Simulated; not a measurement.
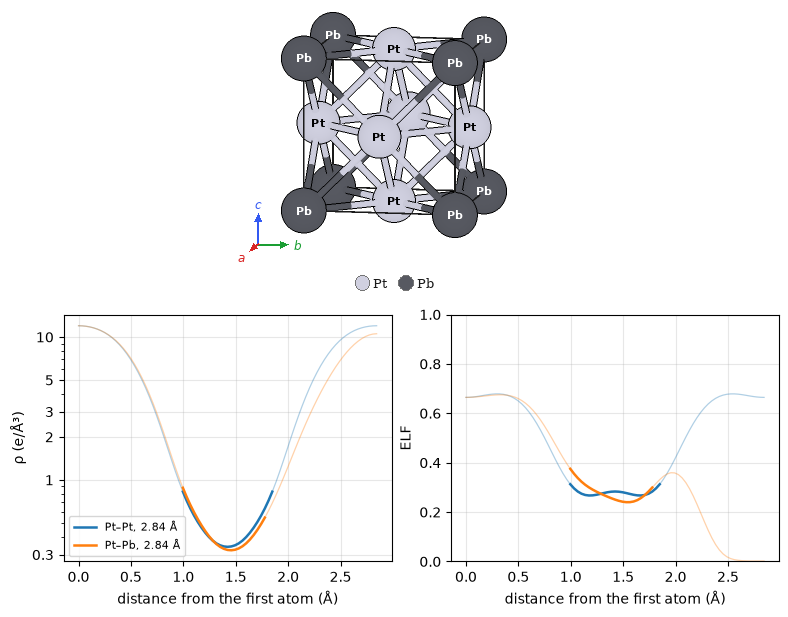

*Pt3Pb. Valence electron density and ELF along straight lines between neighbouring atoms. Thin, pale parts lie inside the atomic spheres. The structure is drawn too.*

Space group Pm-3m; computed pressure about 3 GPa in this cell.

Method: DFT LDA, scalar-relativistic, plane waves, PAW.

In a PAW calculation such maps are meaningful between the atoms, not at the nuclei.

The calculation's input:

```
crystal:
  lattice:
    - [4.0404477632, 0.0, 0.0]
    - [0.0, 4.0404477632, 0.0]
    - [0.0, 0.0, 4.0404477632]
  atoms:
    - { symbol: Pt, position: [0.0, 0.5, 0.5] }
    - { symbol: Pt, position: [0.5, 0.0, 0.5] }
    - { symbol: Pt, position: [0.5, 0.5, 0.0] }
    - { symbol: Pb, position: [0.0, 0.0, 0.0] }
basis:
  ecutwfc: 420
kpoints:
  mp_grid: { grid: [10, 10, 10] }
hamiltonian:
  xc: lda
scf:
  occupations: { method: fermi_dirac, width: 0.15 }
output:
  forces: true
  stress: true
  eigenvalues: true
  write_density: true
  write_potential: true
  elf: true
  volumetric_format: npy
relax:
  adjacent_minimum: "off"
  f_tol: 0.001
  max_steps: 60
  cell: { stress_tol: 0.02, p_target: 3.0 }
```

Launched as:

```sh
dft run input.yaml --threads 1 --pin off --max-ram 3072MiB --backend cpu --events-out ev --progress --plain --runs-dir out
```

Below, planes, directions and counts refer to the conventional cell (a = 4.02 Å, b = 4.02 Å, c = 4.02 Å, α = 90.00°, β = 90.00°, γ = 90.00°).

The fields are those of the run's last geometry, not of the input's.

**Compare the contacts.**

Pt–Pt (2.84 Å): ρ at the midpoint is about 0.34 e/Å³; the ELF is about 0.30 at the midpoint (no localised pair shows between them).
Pt–Pb (2.84 Å): the density is about 0.32 e/Å³ at the midpoint; the ELF is about 0.25 at the midpoint; no shared electron pair shows on this line.

Time and hardware: the LDA cell relaxation behind this (4 atoms in its input) needed 53 s (wall time) on one thread of Arm Neoverse V1, with a peak memory of 0.41 GiB. The host was shared, so the time is rough. The program was a development build.
